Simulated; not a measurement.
# From J_ij to an ordering temperature, by hand: CuH4Cl2O2 (Eriochalcite)

Task: from a short table of exchange couplings for CuH4Cl2O2 (Eriochalcite), derive the molecular field and what follows from it.

Calculated with an electronic-structure code; PBEsol with U = 6 eV on Cu d; plane-wave spin-polarised DFT, collinear, default PAW files, exchange couplings from one run's states.

In doubt: couplings from runs with rigid moments are approximate, which bears on exchange couplings and what follows from them.

## 1. The structure

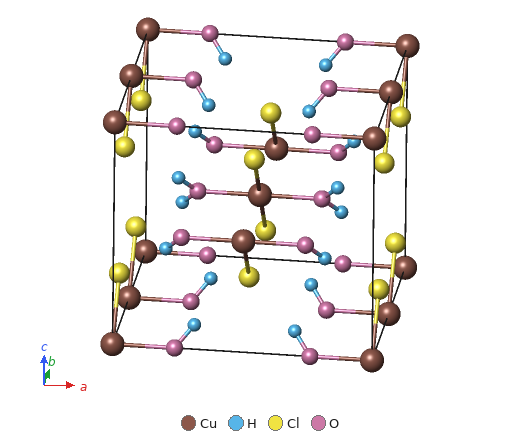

The cell as given, slightly off an axis (copper brown, hydrogen blue, chlorine yellow, oxygen pink). Some periodic images of atoms are drawn too.

## 2. Given

File input.yaml:

```yaml
crystal:
  lattice:
    - [8.056, 0.0, 0.0]
    - [0.0, 7.456, 0.0]
    - [0.0, 0.0, 7.395]
  atoms:
    - { symbol: Cu, position: [0.0, 0.0, 0.0], spin: 0.6 }
    - { symbol: Cu, position: [0.0, 0.5, 0.0], spin: -0.6 }
    - { symbol: Cu, position: [0.5, 0.0, 0.5], spin: -0.6 }
    - { symbol: Cu, position: [0.5, 0.5, 0.5], spin: 0.6 }
    - { symbol: H, position: [0.3065, 0.06475, 0.0822] }
    - { symbol: H, position: [0.3065, 0.56475, 0.0822] }
    - { symbol: H, position: [0.1935, 0.06475, 0.4178] }
    - { symbol: H, position: [0.1935, 0.56475, 0.4178] }
    - { symbol: H, position: [0.1935, 0.43525, 0.5822] }
    - { symbol: H, position: [0.1935, 0.93525, 0.5822] }
    - { symbol: H, position: [0.3065, 0.43525, 0.9178] }
    - { symbol: H, position: [0.3065, 0.93525, 0.9178] }
    - { symbol: H, position: [0.6935, 0.43525, 0.9178] }
    - { symbol: H, position: [0.6935, 0.93525, 0.9178] }
    - { symbol: H, position: [0.8065, 0.43525, 0.5822] }
    - { symbol: H, position: [0.8065, 0.93525, 0.5822] }
    - { symbol: H, position: [0.8065, 0.06475, 0.4178] }
    - { symbol: H, position: [0.8065, 0.56475, 0.4178] }
    - { symbol: H, position: [0.6935, 0.06475, 0.0822] }
    - { symbol: H, position: [0.6935, 0.56475, 0.0822] }
    - { symbol: Cl, position: [0.0, 0.1902, 0.2402] }
    - { symbol: Cl, position: [0.0, 0.6902, 0.2402] }
    - { symbol: Cl, position: [0.5, 0.1902, 0.2598] }
    - { symbol: Cl, position: [0.5, 0.6902, 0.2598] }
    - { symbol: Cl, position: [0.5, 0.3098, 0.7402] }
    - { symbol: Cl, position: [0.5, 0.8098, 0.7402] }
    - { symbol: Cl, position: [0.0, 0.3098, 0.7598] }
    - { symbol: Cl, position: [0.0, 0.8098, 0.7598] }
    - { symbol: O, position: [0.239, 0.0, 0.0] }
    - { symbol: O, position: [0.239, 0.5, 0.0] }
    - { symbol: O, position: [0.261, 0.0, 0.5] }
    - { symbol: O, position: [0.261, 0.5, 0.5] }
    - { symbol: O, position: [0.761, 0.0, 0.0] }
    - { symbol: O, position: [0.761, 0.5, 0.0] }
    - { symbol: O, position: [0.739, 0.0, 0.5] }
    - { symbol: O, position: [0.739, 0.5, 0.5] }
magnetization:
  spin_polarized: true
kpoints:
  mp_grid: { grid: [4, 4, 4] }
  band_path:
    path:
      - [0.0, 0.0, 0.0]
      - [0.5, 0.0, 0.0]
      - [0.5, 0.5, 0.0]
      - [0.0, 0.0, 0.0]
      - [0.0, 0.0, 0.5]
      - [0.5, 0.5, 0.5]
      - [0.0, 0.5, 0.0]
    npoints: 11
hamiltonian:
  xc: pbesol
  hubbard:
    sites: [{ species: Cu, l: d, u_eff: 6.0, starting_ns: occupation_matrices }]
    projectors: ortho-atomic
scf:
  occupations: { method: fermi_dirac, width: 0.05 }
  lower_state_search: "off"
output:
  write_bands: true
  eigenstates:
    nscf_kmesh: { grid: [4, 4, 4] }
    top_band: c147
    exchange_couplings: { magnetic: [{ species: Cu }] }
checkpoint:
  read: ground.run
```

The run is started by

```console
> dft run input.yaml --threads 32 --pin off --max-ram 92160MiB --backend cuda --events-out ev --progress --plain --runs-dir out --max-vram 78GiB
```

Numbers of over 12 decimals in the logs are rounded to 6 here.

What it wrote:

```text
Warning: checkpoint.read: this deck types DFT+U occupations (hamiltonian.hubbard.sites[].starting_ns) that are not shown to be those of the saved run. The run lays them and its moments on the saved charge alone, without the saved matrices and orbitals. Where it can, it adopts starting moments for atoms that the deck gives none. It can end on another state than the saved one. A deck that types no starting_ns takes the saved state as far as its other differences allow
[...]
k-point 26 ↓: bands = ["-109.9285", "-109.9285", "-109.0818", "-109.0818", "-67.9341", "-67.9341", "-67.7924", "-67.7924", "-66.8080", "-66.8080", "-66.7948", "-66.7948", "-66.5643", "-66.5643", "-66.2319", "-66.2319", "-18.3530", "-18.3530", "-18.2708", "-18.2708", "-18.2401", "-18.2401", "-18.1970", "-18.1970", "-11.6136", "-11.6136", "-11.4670", "-11.4670", "-11.4040", "-11.4040", "-11.3252", "-11.3252", "-6.467 [...]
Occupation matrices written to <dir>
[key lines of the parts left out:]
SCF converged after 16 iterations
```

Elapsed: 30 s, on 1 × NVIDIA GB200 with 32 threads of Arm Neoverse V2, shared host; peak memory 6 GiB; 4.9 min of CPU time.

This run about the antiferromagnetic state, at constrained moments, gave the couplings below. The convention is E = −Σ J_ij e_i·e_j over ordered pairs of unit vectors, so every pair counts twice and J > 0 favours parallel moments. The Cu atoms that carry the moments see the same couplings, so one of them stands for all; s is +1 for neighbours whose moment is parallel in this state and −1 for opposed ones.

| distance (Å) | neighbours z | s | J (meV) |
| --- | --- | --- | --- |
| 3.73 | 2 | -1 | -0.0773 |
| 5.47 | 4 | -1 | 0.0309 |
| 6.62 | 8 | +1 | 0.0244 |
| 7.39 | 2 | +1 | 0.00343 |
| 7.46 | 2 | +1 | 0.0119 |
| 8.06 | 2 | +1 | 0.00234 |
| 8.28 | 2 | -1 | -0.323 |
| 8.28 | 2 | -1 | -6e-05 |

Shells beyond 8.28 Å are left out: from this cut on the running sum stays, over the next shells, within 2.5 % of the sum out to 11.2 Å, so closeness to the program's value is partly built in; the exercise shows the formula.

## 3. The molecular field

In mean field each spin sees h = 2 J₀ m along its own direction, with J₀ = Σ z s J (the 2 comes from counting each pair twice). For classical unit spins m = coth x − 1/x with x = h/k_BT, which is x/3 for small x, so order sets in at k_BT = 2 J₀/3.

| distance (Å) | z × s × J | term (meV) | running J₀ (meV) | 2 J₀/3k_B (K) |
| --- | --- | --- | --- | --- |
| 3.73 | 2 × (-1) × (-0.0773) | 0.155 | 0.155 | 1.20 |
| 5.47 | 4 × (-1) × (0.0309) | -0.124 | 0.0310 | 0.240 |
| 6.62 | 8 × (+1) × (0.0244) | 0.195 | 0.226 | 1.75 |
| 7.39 | 2 × (+1) × (0.00343) | 0.00686 | 0.233 | 1.80 |
| 7.46 | 2 × (+1) × (0.0119) | 0.0238 | 0.257 | 1.99 |
| 8.06 | 2 × (+1) × (0.00234) | 0.00468 | 0.262 | 2.02 |
| 8.28 | 2 × (-1) × (-0.323) | 0.646 | 0.908 | 7.02 |
| 8.28 | 2 × (-1) × (-6e-05) | 1.2e-4 | 0.908 | 7.02 |

With k_B = 0.08617 meV/K: T = 2 × 0.9077 / (3 × 0.08617) = 7.02 K. The program, summing all shells, gives 7.07 K.

## 4. Energies of other orders

The energy of a collinear order is −Σ z s J a spin, with the signs s of that order. Summed by program over every pair out to 11.2 Å, against the free energies of self-consistent runs at a smearing of 0.05 eV (meV a magnetic atom, above «antiferro q=(0,1/2,0) +−−+»; q in fractions of the reciprocal vectors of the smallest cell):

| typed order | from the couplings | self-consistent | largest moment (μB) |
| --- | --- | --- | --- |
| antiferro q=(0,1/2,0) +−+− | 0.133 | 0.0960 | 0.63 |
| antiferro q=(0,0,1/2) +−+− | 0.399 | 0.336 | 0.63 |
| ferro ++ | 1.35 | 1.31 | 0.64 |
| antiferro +− | 1.99 | 1.97 | 0.64 |

## 5. Results

```yaml
j0_from_the_table: 0.908 meV
mean_field_temperature_by_hand: 7.02 K
mean_field_temperature_of_the_program: 7.07 K
```

**Reading.** The table gives J₀ = 0.908 meV and a mean-field temperature of 7.02 K, 0.65 % from the program's value. Summed by distance, the neighbours at 8.28 Å support the order most, with 0.646 meV. The negative terms, 1 of 8, work against the order and lower J₀ by 0.124 meV together. The couplings miss the energies of the other orders by up to 39 %; leaving out the last 1 Å of pairs moves the sums by under 0.01 meV. Fluctuations lower the estimate: 4.14 K by Tyablikov, against 7.07 K in mean field.

**Limits.** In sibling runs with other settings (the kind of rotation, the Hubbard U, the functional and Hund's J; 7 of 7 at rigid moments) the mean-field temperature, where this order stays the lowest by its couplings, runs from 5.12 to 16.7 K. This exercise is set only for crystals whose listed pairs give the program's mean-field value within 4 %, so that agreement is no test of the method. Temperatures are for classical spins of fixed length. The cell is a database entry; whether it is the phase that this substance takes at low temperature was not checked, so the results belong to this structure alone. The program's own search for lower states was off in the run that this rests on.

[Logs and program files are shortened in this print: banners, set-up blocks, solver, clock and traceback lines can be left out without a mark of their own.]

[Logs are printed without paths, hosts, clocks, repeated set-up lines and the standing remarks that a program may print on its own settings, such as how far it seeks lower states.]

[Hosts, paths, dates, database ids (printed as entryN), source tags and the programs' standing remarks are cut or masked in the printed files.]

[Where a cell is said to come from a database of computed structures, the database is the Materials Project.]
